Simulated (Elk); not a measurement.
# Collinear magnetic orders of CrCl3 with Elk, part 2 of 2

Wanted: the moments of CrCl3 and the energy of each order that was tried.

Elk 11.2.3 (patched build); PBE with U = 3.50 eV on Cr d; all-electron APW+lo, Dirac cores, scalar-relativistic bands.

So far. Step 2 (Run 1 (ferro ++)): After 22 cycles the largest moment stands at 2.91 μB.

## 3. Run 2 (antiferro +-)

Another pattern of signs weighs the neighbour shells otherwise.

The input, elk.in:

```
tasks
  0

xctype
  20

rgkmax
  7.0

nempty
  8

swidth
  0.001837

reducebf
  0.6

epsengy
  1e-05

maxscl
  100

lmaxi
  3

lmaxo
  10

lmaxapw
  10

spinpol
  .true.

sppath
  './'

avec
  5.66550291477 3.27097963298 11.26604901093
  -5.66550291477 3.27097963298 11.26604901093
  0.00000000000 -6.54195926596 11.26604901093

atoms
  2
  'Cr.in'
  2
  0.3334694100 0.3334694100 0.3334694100   0.000000 0.000000 -0.300000
  0.6665305900 0.6665305900 0.6665305900   0.000000 0.000000 0.300000
  'Cl.in'
  6
  0.7189922000 0.0743753200 0.4306540800   0.000000 0.000000 0.000000
  0.9256246800 0.5693459200 0.2810078000   0.000000 0.000000 0.000000
  0.0743753200 0.4306540800 0.7189922000   0.000000 0.000000 0.000000
  0.5693459200 0.2810078000 0.9256246800   0.000000 0.000000 0.000000
  0.2810078000 0.9256246800 0.5693459200   0.000000 0.000000 0.000000
  0.4306540800 0.7189922000 0.0743753200   0.000000 0.000000 0.000000

ngridk
  6 6 6

dft+u
  1 1
  1 2 0.128623 0.000000
```

The run is started by

```
OMP_NUM_THREADS=16 elk
```

Numbers of over 12 decimals in the logs are rounded to 6 here.

What it wrote:

```text
Warning(init1): few empty states an atom for a second variation :    8.000000000
 they are its basis, with spin, DFT+U, afieldc (12 by default), in Hartree-Fock and RDMFT; 30 and more for pressures

--- INFO.OUT ---
┌─────────────────────────┐
│ Elk code version 11.2.3 │
└─────────────────────────┘

All units are atomic (Hartree, Bohr, etc.)

┌─────────────────────────────────────────────────┐
│ Ground-state run starting from atomic densities │
└─────────────────────────────────────────────────┘

Lattice vectors :
   5.665502915       3.270979633       11.26604901
  -5.665502915       3.270979633       11.26604901
   0.000000000      -6.541959266       11.26604901

Species : 1 (Cr)
 parameters loaded from : Cr.in
 name : chromium
 nuclear charge    :   -24.00000000
 electronic charge :    24.00000000
 atomic mass :    94783.09202
 muffin-tin radius :    2.291611510
 number of radial points in muffin-tin :    993
 inner part over the whole radius :   0.9993740016E-02
 number on inner part of muffin-tin    :    699
 approximate nuclear radius :   0.6987106690E-04
 number of mesh points to nuclear radius :    329
 atomic positions (lattice), magnetic fields (Cartesian) :
  1 :   0.33346941  0.33346941  0.33346941    0.00000000  0.00000000 -0.30000000
  2 :  -0.33346941 -0.33346941 -0.33346941    0.00000000  0.00000000  0.30000000

Species : 2 (Cl)
 parameters loaded from : Cl.in
 name : chlorine
 nuclear charge    :   -17.00000000
 electronic charge :    17.00000000
 atomic mass :    64626.86550
 muffin-tin radius :    2.100643884
 number of radial points in muffin-tin :    793
 inner part over the whole radius :   0.9938128158E-02
 number on inner part of muffin-tin    :    554
 approximate nuclear radius :   0.6305718926E-04
 number of mesh points to nuclear radius :    253
 atomic positions (lattice), magnetic fields (Cartesian) :
  1 :  -0.28100780  0.07437532  0.43065408    0.00000000  0.00000000  0.00000000
  2 :  -0.07437532 -0.43065408  0.28100780    0.00000000  0.00000000  0.00000000
  3 :   0.07437532  0.43065408 -0.28100780    0.00000000  0.00000000  0.00000000
  4 :  -0.43065408  0.28100780 -0.07437532    0.00000000  0.00000000  0.00000000
  5 :   0.28100780 -0.07437532 -0.43065408    0.00000000  0.00000000  0.00000000
  6 :   0.43065408 -0.28100780  0.07437532    0.00000000  0.00000000  0.00000000

Total number of atoms per unit cell :    8
Total muffin-tin volume :    333.7872930
 ratio of muffin-tin to unit cell volume :   0.2664591300

Spin treatment :
 spin-polarised
 global magnetic field (Cartesian) :    0.000000000       0.000000000       0.000000000
 collinear magnetisation in z-direction

Number of Bravais lattice symmetries :   12
Number of crystal symmetries         :    6
Crystal has inversion symmetry
Real symmetric eigensolver will be used

k-point grid :      6     6     6
k-point offset :    0.000000000       0.000000000       0.000000000
k-point set is reduced with full crystal symmetry group
Total number of k-points :       40

Muffin-tin radius times maximum |G+k| :    7.000000000
 using average radius
Maximum |G+k| for APW functions       :    3.258260239
Maximum (1/2)|G+k|²                   :    5.308129892
Maximum |G| for potential and density :    12.00000000
Constant for pseudocharge density :    7
 order of it for each species :   14  14
 order of it for pair densities of each species (exact exchange by exxq0 0: 18) :   11   9
Radial integration step length :    1

G-vector grid sizes :     50    50    50
Number of G-vectors :    36529

Maximum angular momentum used for
 APW functions            :   10
 outer part of muffin-tin :   10
 inner part of muffin-tin :    3

Number of empty states         :     64
Total number of valence states :    200
Total number of core states    :     80

Third-order local-orbitals added for an l without core states : T
Total number of local-orbitals :     76

Exchange-correlation functional :     20     0     0
 Perdew-Burke-Ernzerhof, Phys. Rev. Lett. 77, 3865 (1996)
 gradient requirement :    1
 generalised gradient approximation (GGA)

DFT+U calculation
 fully localised limit (FLL)
 see Phys. Rev. B 52, R5467 (1995)
 species : 1 (Cr), l = 2, U =   0.12862300, J =   0.00000000

Smearing type :    3
 Fermi-Dirac
Smearing width :   0.1837000000E-02
Effective electronic temperature (K) :    580.0787206

Mixing type :    3
 Broyden mixing, J. Phys. A: Math. Gen. 17, L317 (1984)

Kohn-Sham potential initialised from atomic data

┌──────────────────────────────┐
│ Self-consistent loop started │
└──────────────────────────────┘

┌─────────────────┐
│ Loop number : 1 │
└─────────────────┘

Energies :
 Fermi                       :     0.79392821474456E-01
 sum of occupied eigenvalues :     -2812.5274089294
 electron kinetic            :      4898.5318493335
 core electron kinetic       :      4595.6214985304
 Coulomb                     :     -9504.4461048288
 Coulomb potential           :     -7381.2456836871
 nuclear-nuclear             :     -633.33498166773
 electron-nuclear            :     -10375.907033416
 Hartree                     :      1504.7959102547
 Madelung                    :     -5813.8232629852
 xc potential                :     -329.61301557344
 xc effective B-field        :    -0.258113
 external B-field            :      0.000000
 exchange                    :     -259.61119733324
 correlation                 :     -6.136679
 DFT+U                       :     0.241101
 electron entropic           :    -0.55440594736031E-06
 total energy                :     -4871.4210311442
 (external B-field energy excluded from total)

Density of states at Fermi energy :   0.1202383071E-01
 (states/Hartree/unit cell)

Estimated indirect band gap :   0.4364358568E-01
 from k-point 4 to k-point 24
Estimated direct band gap   :   0.4431306580E-01
 at k-point 27

Charges :
 core                        :    80.00000000
 valence                     :    70.00000000
 interstitial                :    13.49089166
 muffin-tins (core leakage)
  species : 1 (Cr)
   atom 1                    :    21.44365202     ( -0.2207884915E-06)
   atom 2                    :    21.44365202     ( -0.2207884915E-06)
  species : 2 (Cl)
   atom 1                    :    15.60363405     (  0.3180660348E-04)
   atom 2                    :    15.60363405     (  0.3180660348E-04)
   atom 3                    :    15.60363405     (  0.3180660348E-04)
   atom 4                    :    15.60363405     (  0.3180660348E-04)
   atom 5                    :    15.60363405     (  0.3180660348E-04)
   atom 6                    :    15.60363405     (  0.3180660348E-04)
 total in muffin-tins        :    136.5091083
 total calculated charge     :    149.9998051
 total charge                :    150.0000000
 error                       :   0.1949307800E-03

Moments :
 interstitial                :   0.2127622057E-15
 muffin-tins
  species : 1 (Cr)
   atom 1                    :    2.284775069
   atom 2                    :   -2.284775069
  species : 2 (Cl)
   atom 1                    :   0.1907233713E-03
   atom 2                    :  -0.1907233713E-03
   atom 3                    :   0.1907233713E-03
   atom 4                    :  -0.1907233713E-03
   atom 5                    :  -0.1907233713E-03
   atom 6                    :   0.1907233713E-03
 total in muffin-tins        :    0.000000000
 total moment                :   0.2127622057E-15

[... earlier loops left out ...]

┌──────────────────┐
│ Loop number : 20 │
└──────────────────┘

Energies :
 Fermi                       :     0.65490433029583E-01
 sum of occupied eigenvalues :     -2801.9512962424
 electron kinetic            :      4909.2027012254
 core electron kinetic       :      4594.0395726248
 Coulomb                     :     -9513.6706511865
 Coulomb potential           :     -7365.7173127317
 nuclear-nuclear             :     -633.33498166773
 electron-nuclear            :     -10409.755289446
 Hartree                     :      1529.4196199274
 Madelung                    :     -5830.8119948206
 xc potential                :     -345.05646645366
 xc effective B-field        :    -0.380217
 external B-field            :      0.000000
 exchange                    :     -260.69126189176
 correlation                 :     -6.145989
 DFT+U                       :     0.351385
 electron entropic           :    -0.45400100363926E-11
 total energy                :     -4870.9538166562
 (external B-field energy excluded from total)

Density of states at Fermi energy :   0.5472578881E-07
 (states/Hartree/unit cell)

Estimated indirect band gap :   0.1060625757
 from k-point 13 to k-point 32
Estimated direct band gap   :   0.1066520731
 at k-point 13

Charges :
 core                        :    80.00000000
 valence                     :    70.00000000
 interstitial                :    12.88145398
 muffin-tins (core leakage)
  species : 1 (Cr)
   atom 1                    :    22.32806089     ( -0.2207922556E-06)
   atom 2                    :    22.32806089     ( -0.2207922556E-06)
  species : 2 (Cl)
   atom 1                    :    15.41040404     (  0.3217254290E-04)
   atom 2                    :    15.41040404     (  0.3217254290E-04)
   atom 3                    :    15.41040404     (  0.3217254290E-04)
   atom 4                    :    15.41040404     (  0.3217254290E-04)
   atom 5                    :    15.41040404     (  0.3217254290E-04)
   atom 6                    :    15.41040404     (  0.3217254290E-04)
 total in muffin-tins        :    137.1185460
 total calculated charge     :    149.9998009
 total charge                :    150.0000000
 error                       :   0.1991489671E-03

Moments :
 interstitial                :  -0.1820511561E-15
 muffin-tins
  species : 1 (Cr)
   atom 1                    :    2.881973691
   atom 2                    :   -2.881973691
  species : 2 (Cl)
   atom 1                    :   0.1308858845E-03
   atom 2                    :  -0.1308858845E-03
   atom 3                    :   0.1308858845E-03
   atom 4                    :  -0.1308858845E-03
   atom 5                    :  -0.1308858845E-03
   atom 6                    :   0.1308858845E-03
 total in muffin-tins        :    0.000000000
 total moment                :  -0.1820511561E-15

┌──────────────────────────────┐
│ Self-consistent loop stopped │
└──────────────────────────────┘

Wrote STATE.OUT
```

Wall time 8.6 min (16 threads of Arm Neoverse V2, shared host); peak memory 2.4 GiB; 1.7 h of CPU time.

Spin moment in the muffin-tin sphere by atom:

```tsv
atom	spin moment in the muffin-tin sphere (μB)
Cr1	2.88
Cr2	-2.88
Cl3	0.00
Cl4	0.00
Cl5	0.00
Cl6	0.00
Cl7	0.00
Cl8	0.00
```

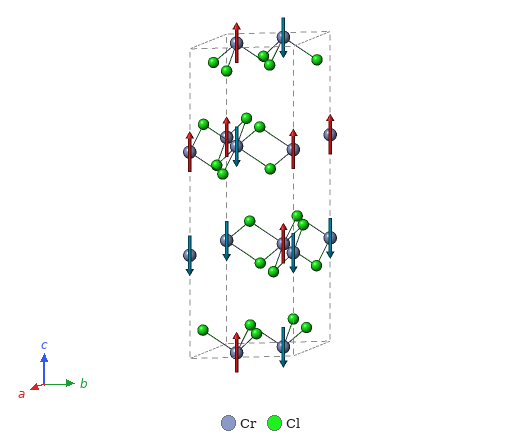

Spin moment in the muffin-tin sphere as arrows, the longest 2.88 μB. Up and down stand for the sign. Arrows give size and sign along the axis of quantisation, drawn up and down the page. The two directions have two colours. Bonds to atoms that aren't drawn are left out. Some periodic images of atoms are drawn too.

Numbers from this step:

```yaml
density_of_states_at_the_fermi_level: 2.01e-9 states/eV/cell
moment_between_the_spheres: 0 μB
magnetization: 0 μB
final_state: antiferromagnetic
```

It lies 13.5 meV a seeded atom over the first start, and its largest moment is 2.88 μB against 2.91 μB.

## 4. Order 3, typed as no spin polarisation

A run without seeds gives the energy of the state without moments.

Changes to elk.in since step 3:

```diff
@@ -14,5 +14,2 @@
   0.001837
-
-reducebf
-  0.6
 
@@ -33,5 +30,2 @@
 
-spinpol
-  .true.
-
 sppath
@@ -48,4 +42,4 @@
   2
-  0.3334694100 0.3334694100 0.3334694100   0.000000 0.000000 -0.300000
-  0.6665305900 0.6665305900 0.6665305900   0.000000 0.000000 0.300000
+  0.3334694100 0.3334694100 0.3334694100   0.000000 0.000000 0.000000
+  0.6665305900 0.6665305900 0.6665305900   0.000000 0.000000 0.000000
   'Cl.in'
```

The run is started by

```
OMP_NUM_THREADS=16 elk
```

What it wrote:

```text
Warning(init1): few empty states an atom for a second variation :    8.000000000
 they are its basis, with spin, DFT+U, afieldc (12 by default), in Hartree-Fock and RDMFT; 30 and more for pressures

--- INFO.OUT ---
┌─────────────────────────┐
│ Elk code version 11.2.3 │
└─────────────────────────┘

All units are atomic (Hartree, Bohr, etc.)

┌─────────────────────────────────────────────────┐
│ Ground-state run starting from atomic densities │
└─────────────────────────────────────────────────┘

Lattice vectors :
[...]
atom 2                    :    15.39606574     (  0.3209442678E-04)
   atom 3                    :    15.39606574     (  0.3209442678E-04)
   atom 4                    :    15.39606574     (  0.3209442678E-04)
   atom 5                    :    15.39606574     (  0.3209442678E-04)
   atom 6                    :    15.39606574     (  0.3209442678E-04)
 total in muffin-tins        :    137.0670754
 total calculated charge     :    149.9998017
 total charge                :    150.0000000
 error                       :   0.1982871145E-03

┌──────────────────────────────┐
│ Self-consistent loop stopped │
└──────────────────────────────┘

Wrote STATE.OUT

[key lines of the parts left out:]
total energy                :     -4870.7517185352
```

Elapsed: 6.7 min, on 16 threads; peak memory 2.7 GiB.

Read from the output:

```
density of states at the Fermi level : 10.76 states/eV/cell
final state                          : non-magnetic (no spin polarisation)
```

It lies 2763 meV a seeded atom over the first start.

## 5. Ranking

These are free energies at a smearing of 0.05 eV, so its entropy term is in the differences. They are divided by the number of seeded atoms, so that cells of unlike size compare.

Orders:

```tsv
start	final state	typed order kept	energy over the lowest (meV a seeded atom)	largest sphere moment (μB)	net moment (μB a primitive cell)	DOS at the Fermi level (states/eV a primitive cell)	mesh matched	CPU time (s)
ferro ++	ferromagnetic	yes	0	2.915	6	0	yes	6814
antiferro +-	antiferromagnetic	yes	13.49	2.882	0	0	yes	6109
no spin polarisation	non-magnetic	-	2763	0	0	10.77	yes	5314
```

## 6. Summary of results

| Item | Value |
| --- | --- |
| lowest state found | ferromagnetic (typed ferro ++) |
| largest site moment | 2.91 μB |
| next state | antiferromagnetic, 13.5 meV a seeded atom higher |
| run without spin seeds, over the lowest | 2763 meV a seeded atom |

The lowest state found is ferromagnetic, reached from the start ferro ++, with moments up to 2.91 μB. The next state costs 13 meV a seeded atom. Under a U a spinless open shell is left with part-filled orbitals, which the U penalises, so its energy is no clean measure of what the moments gain. This is the lowest of 3 finished starts, no proof of the ground state.

[Logs and program files are shortened in this print: banners, set-up blocks, solver, clock and traceback lines can be left out without a mark of their own.]

[Logs are printed without paths, hosts, clocks, repeated set-up lines and the standing remarks that a program may print on its own settings, such as how far it seeks lower states.]

[Hosts, paths, dates, database ids (printed as entryN), source tags and the programs' standing remarks are cut or masked in the printed files.]

[Where a cell is said to come from a database of computed structures, the database is the Materials Project.]
